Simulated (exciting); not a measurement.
Consider ZrS2, space group P-3m1.

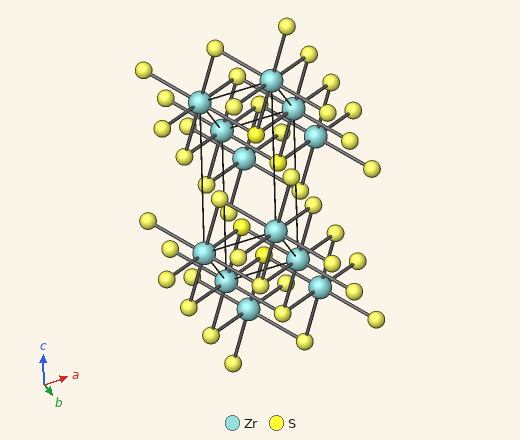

The structure (zirconium light teal, sulfur yellow). 1×2×1 cells are drawn. Some periodic images of atoms are drawn too.

```xyz
3
Lattice="3.6300 0.0000 0.0000 -1.8150 3.1437 0.0000 0.0000 0.0000 5.8500" Properties=species:S:1:pos:R:3 pbc="T T T"
Zr    0.0000    0.0000    0.0000
S     1.8150    1.0479    4.3922
S     0.0000    2.0958    1.4578
```

Absorber: atom 1, with 6 S at 2.55 Å (octahedral, site symmetry -3m). Method: exciting, all-electron LAPW+lo, LDA, exchange and screened direct term (singlet BSE), 5×5×2 shifted k points, 30 conduction bands, |G+q| up to 3 bohr⁻¹ (2 in the exchange term), full RPA screening with nempty = 55, Lorentzian half width 0.79 eV.

What does the Zr L₃ spectrum look like, and is there a bound core exciton?

Bound core exciton? Yes on this mesh: the first bright state (over 5 % of the brightest) lies at -1.13 eV from the Kohn–Sham onset. Maxima (height): -1.1 eV (1.00), 1.3 eV (0.71) and 9.6 eV (0.18).

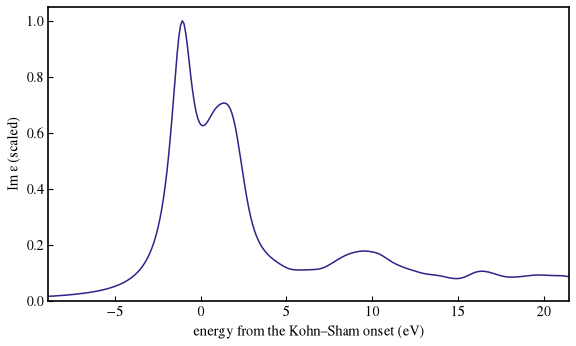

Energy from the Kohn–Sham onset, core level to the lowest empty state found on the meshes used; Im ε in relative units.

A mesh of 50 points doesn't converge binding energies, and fine structure above the first lines is partly noise of the mesh. The kernel cutoff is low for a compact core orbital, so the effect of exchange is a lower bound. The zero comes from the unshifted 5×5×2 ground-state mesh; it is exact only where the band minimum lies on that mesh. The conduction states carry no spin here, so the exchange coupling to the spinor core hole is only partly held. This core level is treated alone, with no coupling to its spin–orbit partner. The structure is a published determination, not relaxed.

Measured cost of this study's runs, whether or not they are used above (exciting, LDA, LAPW, ZrS2, 3 atoms, k-mesh 5×5×2), all on 4 MPI ranks of Arm Neoverse V2, shared host:

| run | empty bands | runs | wall time |
| --- | --- | --- | --- |
| SCF | – | 2 | 15 to 18 s each |
| core-level BSE | 30 | 1 | 12 min |

Each time is that of one step. Some steps read the files of earlier runs, which need not all be listed here.

[Banner, clock and machine lines of the logs are left out without a mark of their own.]

[Logs are printed without paths, hosts, clocks, repeated set-up lines and the standing remarks that a program may print on its own settings, such as how far it seeks lower states.]

[Hosts, paths, dates, database ids (printed as entryN), source tags and the programs' standing remarks are cut or masked in the printed files.]
